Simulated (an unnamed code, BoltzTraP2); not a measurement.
# Strain and the band edges of LaN

Aim: how do the band edges of LaN move and split under small strains? The cell was relaxed beforehand at this level; its volume lies 10.1 % under that of the starting entry.

Calculated with the unnamed code; DFT LDA, scalar-relativistic, plane waves, PAW.

## (1) Starting point

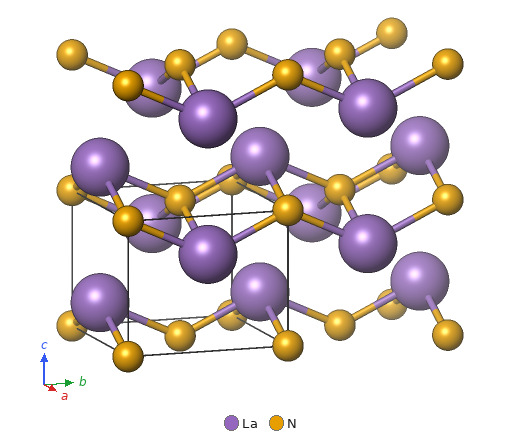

The cell as given, slightly off an axis (lanthanum purple, nitrogen orange). 1×2×2 cells are drawn. Some periodic images of atoms are drawn too.

As a file:

```
La N
1.0
     4.35163    0.00000    0.00000
     0.00000    4.35163    0.00000
     0.00000    0.00000    3.54794
La N
2 2
Direct
  0.50000 0.00000 0.28512
  0.00000 0.50000 0.71488
  0.50000 0.50000 0.00000
  0.00000 0.00000 0.00000
```

## (2) Tighter thresholds

The runs that follow take small differences, which need a base closer to rest than an ordinary relaxation gives.

input.yaml

```yaml
crystal:
  lattice:
    - [4.351629472, 0.0, 0.0]
    - [0.0, 4.351629472, 0.0]
    - [0.0, 0.0, 3.5479390356]
  atoms:
    - { symbol: La, position: [0.5, 0.0, 0.2851189124] }
    - { symbol: La, position: [0.0, 0.5, 0.7148810876] }
    - { symbol: "N", position: [0.5, 0.5, 0.0] }
    - { symbol: "N", position: [0.0, 0.0, 0.0] }
kpoints:
  mp_grid: { grid: [6, 6, 8] }
hamiltonian:
  xc: lda
scf:
  occupations: { method: fixed }
output:
  forces: true
  stress: true
  eigenvalues: true
relax:
  adjacent_minimum: "off"
  f_tol: 0.001
  max_steps: 60
  cell: { stress_tol: 0.01 }
```

Command:

```console
dft run input.yaml --threads 2 --pin off --max-ram 5120MiB --backend cpu --events-out ev --progress --plain --runs-dir out
```

Numbers of over 12 decimals in the logs are rounded to 6 here.

What it wrote:

```text
Engine: dft, aarch64-unknown-linux-gnu
Pseudopotentials: kind: paw
Pseudopotential: La, paw, valence charge 11, recommended cutoff 420 eV (normal), La.paw
Pseudopotential: N, paw, valence charge 5, recommended cutoff 420 eV (normal), N.paw
Functional definition: SPW92
  exchange = slater_x
  correlation = pw_c
Crystal: 4 atoms, lattice volume = 67.186 Å³
Basis set: ecut = 420 eV, 1291 PW (Γ)
[...]
F+E_penalty+E_count = -12905.27572855 eV   max|allowed force component| = 7.256e-4 eV/Å   (the final SCF, on the basis selected at the relaxed cell)
  cell:  # Å, volume = 67.1580 Å³
    - [4.351482, 0, 0.0]
    - [0, 4.351482, 0.0]
    - [0.0, 0.0, 3.546692]
  atoms:
    - { symbol: La, position: [0.500000, 0.0, 0.285228] }
    - { symbol: La, position: [0, 0.500000, 0.714772] }
    - { symbol: N, position: [0.500000, 0.500000, 0] }
    - { symbol: N, position: [0, 0.0, 0] }
[key lines of the parts left out:]
SCF converged after 5 iterations
Free energy (F): -12905.275729 eV
Fermi energy:    13.106121 eV
P = ⅓ Tr σ = -0.0001 GPa (-0.001 kbar)
```

The job ended after 9.5 s (2 threads of Arm Neoverse V2, shared host; peak memory 0.37 GiB).

Little changed from the start: no atom moved by 0.005 Å and no cell edge by 0.1 %.

This step gave:

| Quantity | Value |
| --- | --- |
| free energy | -12905.2757 eV |
| pressure | -1.13e-4 GPa |
| energy per atom | -3226.3189 eV |
| volume per atom | 16.79 Å³ |
| VBM k | 0.1667, 0.1667, 0 |
| CBM k | 0, 0, 0 |
| gap on the ground-state mesh | 1.199 eV |
| direct gap on the ground-state mesh | 1.461 eV |

## (3) Curvature at the band edges

The curvature is taken from levels at small steps around each extremum, in 13 directions and at two step lengths.

input.yaml

```yaml
crystal:
  lattice:
    - [4.3514820521, 0.0, 0.0]
    - [0.0, 4.3514820521, 0.0]
    - [0.0, 0.0, 3.5466922806]
  atoms:
    - { symbol: La, position: [0.5, 0.0, 0.2852284949] }
    - { symbol: La, position: [0.0, 0.5, 0.7147715051] }
    - { symbol: "N", position: [0.5, 0.5, 0.0] }
    - { symbol: "N", position: [0.0, 0.0, 0.0] }
kpoints:
  mp_grid: { grid: [6, 6, 8] }
hamiltonian:
  xc: lda
scf:
  occupations: { method: gaussian, width: 0.01 }
  n_extra_bands: 10
output:
  eigenvalues: true
  eigenstates:
    kpoints:
      - [0.0, 0.0, 0.0]
      - [0.005540479, 0.0, 0.0]
      - [0.0, 0.005540479, 0.0]
      - [0.0, 0.0, 0.004515789]
      - [0.00391771, 0.00391771, 0.0]
      - [0.00391771, -0.00391771, 0.0]
      - [0.00391771, 0.0, 0.003193145]
      - [0.00391771, 0.0, -0.003193145]
      [... 151 more points cut here ...]
checkpoint:
  read: start.run
  write: ck
  compress: false
  write_wavefunctions: false
  write_every: 100000
```

What it wrote:

```text
[...]
Crystal: 4 atoms, lattice volume = 67.158 Å³
Basis set: ecut = 420 eV, 1291 PW (Γ)
Bands: 26, of which v1, the nominal top of the filled ones, is band 16 counted from 1 (15 counted from 0)
Symmetry: 16 space group operations
[...]
k-points: 50 of 288
[...]
--- Band table (eV; the first three rows and the last of 50) ---
  k-point 0: bands = [... 12 lower, 11.8709, 11.9237, 12.8441, 12.8441, 14.3055, 15.4619, 15.5044, 16.0613, ... 6 higher]
  k-point 1: bands = [... 12 lower, 11.5968, 11.5968, 12.7101, 12.7101, 14.4115, 15.5278, 15.8954, 16.0767, ... 6 higher]
  k-point 2: bands = [... 12 lower, 11.1112, 11.1112, 12.2707, 12.2707, 14.7072, 15.6415, 16.4315, 16.4510, ... 6 higher]
  k-point 49: bands = [... 12 lower, 11.8206, 11.8206, 11.9246, 11.9246, 15.9064, 15.9064, 16.0361, 16.0361, ... 6 higher]
[key lines of the parts left out:]
SCF converged after 2 iterations
Free energy (F): -12905.275729 eV
Fermi energy:    13.705864 eV
```

Wall time 6.3 s (2 threads); peak memory 0.38 GiB.

Numbers from this step:

| Property | Result |
| --- | --- |
| gap | 1.189 eV |
| least direct gap at the extrema | 1.461 eV |

Principal masses from central differences at 0.008 and 0.03 1/Å; none where several bands meet, where no mass tensor could be fitted or where the gap at the point is too small for a parabola. Band extrema:

```csv
band,point,k1,k2,k3,valleys in the zone,degeneracy,E - E_VBM (eV),direct gap there (eV),m1 (m_e),m2 (m_e),m3 (m_e),DOS mass of one valley (m_e),conductivity mass (m_e),non-parabolicity (1/eV)
conduction,Γ,0,0,0,1,1,1.189,1.461,0.417,0.417,1.74,0.672,0.559,-
conduction,Γ-M 0.68,0.3403,0.3403,0,4,1,1.744,2.068,0.503,0.526,1.28,0.698,0.643,-
valence,Γ-M 0.39,0.1926,0.1926,0,4,1,0,1.92,0.481,0.995,1.11,0.811,0.753,-
```

The refined gap is 1.189 eV, 11 meV under the value on the ground-state mesh, which misses an extremum. Spin–orbit coupling is left out, and with these heavy atoms it can move the edges and change the masses.

## (4) Strained cell: uniform, +0.5 %

Uniform scaling of the cell gives the volume potentials and the stiffness against it.

The cell differs from the one that the last finished run ended in (a 4.351 → 4.373 Å, b 4.351 → 4.373 Å, c 3.547 → 3.564 Å).

input.yaml

```yaml
crystal:
  lattice:
    - [4.3732394623, 0.0, 0.0]
    - [0.0, 4.3732394623, 0.0]
    - [0.0, 0.0, 3.564425742]
  atoms:
    - { symbol: La, position: [0.5, 0.0, 0.2852284949] }
    - { symbol: La, position: [0.0, 0.5, 0.7147715051] }
    - { symbol: "N", position: [0.5, 0.5, 0.0] }
    - { symbol: "N", position: [0.0, 0.0, 0.0] }
kpoints:
  mp_grid: { grid: [6, 6, 6] }
hamiltonian:
  xc: lda
scf:
  occupations: { method: gaussian, width: 0.01 }
  n_extra_bands: 7
output:
  forces: true
  stress: true
  eigenvalues: true
  eigenstates:
    kpoints:
      - [0.0, 0.0, 0.0]
      - [-0.340260304, -0.340260304, 0.0]
      - [-0.340260304, 0.340260304, 0.0]
      - [-0.192647373, -0.192647373, 0.0]
      - [-0.192647373, 0.192647373, 0.0]
  write_potential: true
  volumetric_format: npy
relax:
  adjacent_minimum: "off"
  f_tol: 0.002
  max_steps: 30
```

What it wrote:

```text
[...]
--- Relaxed structure (4 steps of the walk, 3 accepted, 0 SCFs on fresh bases) ---
  F+E_penalty+E_count = -12905.27182049 eV   max|allowed force component| = 3.719e-4 eV/Å
  atoms:
    - { symbol: La, position: [0.5, 0, 0.281584] }
    - { symbol: La, position: [0, 0.5, 0.718416] }
    - { symbol: N, position: [0.5, 0.5, 1.2166921136386569e-19] }
    - { symbol: N, position: [0, 0, 1.2166921136386569e-19] }
[key lines of the parts left out:]
SCF converged after 3 iterations
Free energy (F): -12905.271820 eV
Fermi energy:    13.485545 eV
P = ⅓ Tr σ = -1.2264 GPa (-12.264 kbar)
```

It took 8.9 s on 2 threads; peak memory 0.35 GiB; 17 s of CPU time.

Step by step:

```csv
step,energy less that of the first step (eV),largest force component (eV/Å)
1,0.0000,0.1696
2,0.0140,0.4657
3,-0.0022,0.0003
4,-0.0022,0.0004
```

Relaxation step 2 was tried and not accepted.

The run keeps the 16 symmetry operations that it works with, so distortions that break them were not tested.

The atoms that moved most (Å):

```csv
atom,dx,dy,dz,length
La2,0.000,0.000,0.013,0.013
La1,0.000,0.000,-0.013,0.013
```

The relaxed structure:

```xyz
4
Lattice="4.3732 0.0000 0.0000 0.0000 4.3732 0.0000 0.0000 0.0000 3.5644" Properties=species:S:1:pos:R:3 pbc="T T T"
La    2.1866    0.0000    1.0037
La    0.0000    2.1866    2.5607
N     2.1866    2.1866    0.0000
N     0.0000    0.0000    0.0000
```

A gap read on the k-mesh alone can miss the band edges.

From the run's Fermi level; bands 1 to 16 are filled. Levels at the listed points:

```csv
k1,k2,k3,band 14 (eV),band 15 (eV),band 16 (eV),band 17 (eV),band 18 (eV),band 19 (eV)
0,0,0,-1.771,-0.8892,-0.8892,0.6232,1.627,1.812
-0.3403,-0.3403,0,-2.216,-2.187,-0.9203,1.127,1.65,2.364
-0.3403,0.3403,0,-2.216,-2.187,-0.9203,1.127,1.65,2.364
-0.1926,-0.1926,0,-2.088,-2.056,-0.6113,1.332,1.74,1.91
-0.1926,0.1926,0,-2.088,-2.056,-0.6113,1.332,1.74,1.91
```

The pressure is -1.23 GPa.

## (5) Strained cell: uniform, -0.5 %

The same strain reversed: the difference of the two runs gives the linear term.

The cell differs from the one that the last finished run ended in (a 4.373 → 4.330 Å, b 4.373 → 4.330 Å, c 3.564 → 3.529 Å).

input.yaml: that of step 4 with these lines changed.

```diff
@@ -2,5 +2,5 @@
   lattice:
-    - [4.3732394623, 0.0, 0.0]
-    - [0.0, 4.3732394623, 0.0]
-    - [0.0, 0.0, 3.564425742]
+    - [4.3297246418, 0.0, 0.0]
+    - [0.0, 4.3297246418, 0.0]
+    - [0.0, 0.0, 3.5289588192]
   atoms:
```

What it wrote:

```text
[...]
Crystal: 4 atoms, lattice volume = 66.156 Å³
Basis set: ecut = 420 eV, 1291 PW (Γ)
Bands: 23, of which v1, the nominal top of the filled ones, is band 16 counted from 1 (15 counted from 0)
Symmetry: 16 space group operations
[...]
k-points: 40 of 216
[...]
--- Relaxed structure (4 steps of the walk, 3 accepted, 0 SCFs on fresh bases) ---
  F+E_penalty+E_count = -12905.27170313 eV   max|allowed force component| = 1.057e-3 eV/Å
  atoms:
    - { symbol: La, position: [0.5, 0, 0.288896] }
    - { symbol: La, position: [0, 0.5, 0.711104] }
    - { symbol: N, position: [0.5, 0.5, -1.2289201750801824e-19] }
    - { symbol: N, position: [0, 0, -1.2289201750801824e-19] }
[key lines of the parts left out:]
SCF converged after 3 iterations
Free energy (F): -12905.271703 eV
Fermi energy:    13.929552 eV
P = ⅓ Tr σ = 1.3098 GPa (13.098 kbar)
```

Wall time 8.7 s (2 threads); peak memory 0.35 GiB.

The steps of the relaxation:

```csv
step,energy less that of the first step (eV),largest force component (eV/Å)
1,0.0000,0.1790
2,0.0118,0.4348
3,-0.0023,0.0011
4,-0.0023,0.0011
```

Relaxation step 2 was tried and not accepted.

Forces are held to the 16 operations that the run works with; a distortion that breaks them can't arise in this run.

The atoms that moved most (Å):

```csv
atom,dx,dy,dz,length
La1,0.000,0.000,0.013,0.013
La2,0.000,0.000,-0.013,0.013
```

Final coordinates:

```xyz
4
Lattice="4.3297 0.0000 0.0000 0.0000 4.3297 0.0000 0.0000 0.0000 3.5290" Properties=species:S:1:pos:R:3 pbc="T T T"
La    2.1649    0.0000    1.0195
La    0.0000    2.1649    2.5095
N     2.1649    2.1649    0.0000
N     0.0000    0.0000    0.0000
```

From the run's Fermi level; bands 1 to 16 are filled. Levels at the listed points:

```csv
k1,k2,k3,band 14 (eV),band 15 (eV),band 16 (eV),band 17 (eV),band 18 (eV),band 19 (eV)
0,0,0,-1.794,-0.8325,-0.8325,0.5744,1.786,1.874
-0.3403,-0.3403,0,-2.222,-2.214,-0.9069,1.181,1.804,2.442
-0.3403,0.3403,0,-2.222,-2.214,-0.9069,1.181,1.804,2.442
-0.1926,-0.1926,0,-2.109,-2.028,-0.5649,1.33,1.713,2.021
-0.1926,0.1926,0,-2.109,-2.028,-0.5649,1.33,1.713,2.021
```

The pressure is 1.31 GPa.

## (6) Strained cell: along x, +0.5 %

A stretch along x gives the potentials and stresses for that axis.

The cell differs from the one that the last finished run ended in (a 4.330 → 4.373 Å, b 4.330 → 4.351 Å, c 3.529 → 3.547 Å).

input.yaml: that of step 5 with these lines changed.

```diff
@@ -2,5 +2,5 @@
   lattice:
-    - [4.3297246418, 0.0, 0.0]
-    - [0.0, 4.3297246418, 0.0]
-    - [0.0, 0.0, 3.5289588192]
+    - [4.3732394623, 0.0, 0.0]
+    - [0.0, 4.3514820521, 0.0]
+    - [0.0, 0.0, 3.5466922806]
   atoms:
```

What it wrote:

```text
[...]
Crystal: 4 atoms, lattice volume = 67.494 Å³
Basis set: ecut = 420 eV, 1303 PW (Γ)
Bands: 23, of which v1, the nominal top of the filled ones, is band 16 counted from 1 (15 counted from 0)
Symmetry: 8 space group operations
[...]
k-points: 64 of 216
[...]
--- Relaxed structure (5 steps of the walk, 4 accepted, 0 SCFs on fresh bases) ---
  F+E_penalty+E_count = -12905.27520516 eV   max|allowed force component| = 4.682e-5 eV/Å
  atoms:
    - { symbol: La, position: [0.5, 0.0, 0.284217] }
    - { symbol: La, position: [0.0, 0.5, 0.715783] }
    - { symbol: N, position: [0.5, 0.5, -0.00374808] }
    - { symbol: N, position: [0.0, 0.0, 0.00374808] }
[key lines of the parts left out:]
SCF converged after 4 iterations
Free energy (F): -12905.275205 eV
Fermi energy:    13.626066 eV
P = ⅓ Tr σ = -0.5196 GPa (-5.196 kbar)
```

It took 16 s on 2 threads; peak memory 0.38 GiB.

The steps of the relaxation:

```csv
step,energy less that of the first step (eV),largest force component (eV/Å)
1,0.0000,0.0465
2,0.0005,0.1255
3,-0.0005,0.0204
4,-0.0007,0.0024
5,-0.0007,0.0000
```

Relaxation step 2 was tried and not accepted.

Forces are held to the 8 operations that the run works with; a distortion that breaks them can't arise in this run.

The atoms that moved most (Å):

```csv
atom,dx,dy,dz,length
N3,0.000,0.000,-0.013,0.013
N4,0.000,0.000,0.013,0.013
```

The relaxed structure:

```xyz
4
Lattice="4.3732 0.0000 0.0000 0.0000 4.3515 0.0000 0.0000 0.0000 3.5467" Properties=species:S:1:pos:R:3 pbc="T T T"
La    2.1866    0.0000    1.0080
La    0.0000    2.1757    2.5387
N     2.1866    2.1757   -0.0133
N     0.0000    0.0000    0.0133
```

From the run's Fermi level; bands 1 to 16 are filled. Levels at the listed points:

```csv
k1,k2,k3,band 14 (eV),band 15 (eV),band 16 (eV),band 17 (eV),band 18 (eV),band 19 (eV)
0,0,0,-1.757,-0.8835,-0.8454,0.601,1.713,1.817
-0.3403,-0.3403,0,-2.231,-2.163,-0.9119,1.147,1.7,2.406
-0.3403,0.3403,0,-2.231,-2.163,-0.9119,1.147,1.7,2.406
-0.1926,-0.1926,0,-2.079,-2.036,-0.5905,1.334,1.724,1.949
-0.1926,0.1926,0,-2.079,-2.036,-0.5905,1.334,1.724,1.949
```

## (7) Strained cell: along x, -0.5 %

The opposite sign, so that central differences cancel the even orders.

The cell differs from the one that the last finished run ended in (a 4.373 → 4.330 Å).

input.yaml: that of step 6 with these lines changed.

```diff
@@ -2,3 +2,3 @@
   lattice:
-    - [4.3732394623, 0.0, 0.0]
+    - [4.3297246418, 0.0, 0.0]
     - [0.0, 4.3514820521, 0.0]
```

What it wrote:

```text
[...]
Crystal: 4 atoms, lattice volume = 66.822 Å³
Basis set: ecut = 420 eV, 1291 PW (Γ)
Bands: 23, of which v1, the nominal top of the filled ones, is band 16 counted from 1 (15 counted from 0)
Symmetry: 8 space group operations
[...]
k-points: 64 of 216
[...]
--- Relaxed structure (4 steps of the walk, 3 accepted, 0 SCFs on fresh bases) ---
  F+E_penalty+E_count = -12905.27520008 eV   max|allowed force component| = 7.479e-4 eV/Å
  atoms:
    - { symbol: La, position: [0.5, 0.0, 0.286242] }
    - { symbol: La, position: [0.0, 0.5, 0.713758] }
    - { symbol: N, position: [0.5, 0.5, 0.00365521] }
    - { symbol: N, position: [0.0, 0.0, -0.00365521] }
[key lines of the parts left out:]
SCF converged after 6 iterations
Free energy (F): -12905.275200 eV
Fermi energy:    13.785991 eV
P = ⅓ Tr σ = 0.5320 GPa (5.320 kbar)
```

Wall time 14 s (2 threads); peak memory 0.38 GiB.

Relaxation path:

```csv
step,energy less that of the first step (eV),largest force component (eV/Å)
1,0.0000,0.0506
2,0.0005,0.1257
3,-0.0006,0.0210
4,-0.0007,0.0007
```

Relaxation step 2 was tried and not accepted.

Forces are held to the 8 operations that the run works with; a distortion that breaks them can't arise in this run.

The atoms that moved most (Å):

```csv
atom,dx,dy,dz,length
N3,0.000,0.000,0.013,0.013
N4,0.000,0.000,-0.013,0.013
```

Final coordinates:

```
La N
1.0
     4.32972    0.00000    0.00000
     0.00000    4.35148    0.00000
     0.00000    0.00000    3.54669
La N
2 2
Direct
  0.50000 0.00000 0.28624
  0.00000 0.50000 0.71376
  0.50000 0.50000 0.00366
  0.00000 0.00000 0.99634
```

From the run's Fermi level; bands 1 to 16 are filled. Levels at the listed points:

```csv
k1,k2,k3,band 14 (eV),band 15 (eV),band 16 (eV),band 17 (eV),band 18 (eV),band 19 (eV)
0,0,0,-1.806,-0.8782,-0.8401,0.5989,1.775,1.8
-0.3403,-0.3403,0,-2.255,-2.189,-0.9183,1.164,1.746,2.41
-0.3403,0.3403,0,-2.255,-2.189,-0.9183,1.164,1.746,2.41
-0.1926,-0.1926,0,-2.117,-2.049,-0.5883,1.327,1.735,1.967
-0.1926,0.1926,0,-2.117,-2.049,-0.5883,1.327,1.735,1.967
```

(Continued in part 2 of 2.)

[Launcher and loader lines and one remark on files are left out of these logs.]

[Logs are printed without paths, hosts, clocks, repeated set-up lines and the standing remarks that a program may print on its own settings, such as how far it seeks lower states.]

[Hosts, paths, dates, database ids (printed as entryN), source tags and the programs' standing remarks are cut or masked in the printed files.]
